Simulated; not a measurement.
# Which phonons couple to the electrons of Li

Lithium (Li), cubic, space group Im3̄m (No. 229), a = 3.439 Å. Computed with PBE: phonons by linear response on 6 × 6 × 6 wavevectors.

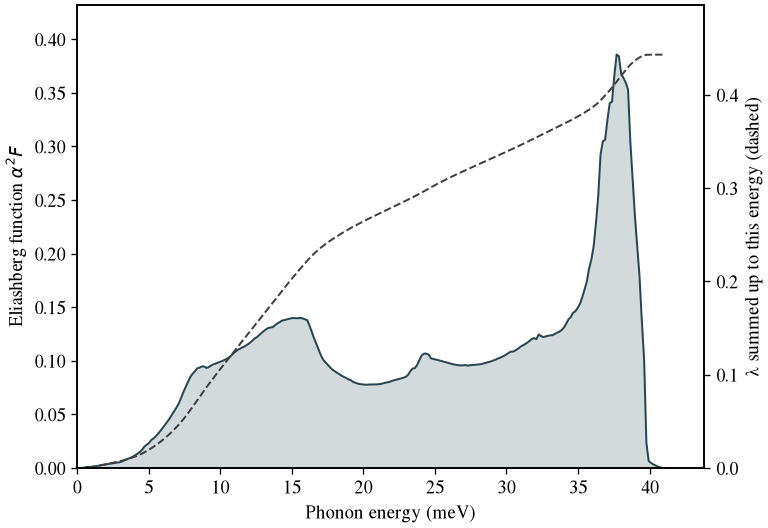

α²F counts the phonons at each energy, weighted by how strongly they scatter electrons at the Fermi level; λ is twice the integral of α²F(ω)/ω. The dashed line ends at λ = 0.44. Half of it comes from phonons under 16.0 meV, although α²F peaks at 37.7 meV: each phonon counts with one over its energy. The logarithmic mean of the phonon energies, weighted by the coupling, is 15.6 meV. With μ* = 0.1 for the Coulomb repulsion the Allen–Dynes formula turns these numbers into a superconducting transition near 1 K, an estimate that depends strongly on λ and μ*.

Cost of the run (DFPT phonons and electron-phonon coupling, PBE, Li, 1 atom, k-mesh 12×12×12, cutoff 898 eV, q-mesh 6×6×6): 1.7 min of wall time on 8 threads of Arm Neoverse V2, shared host.
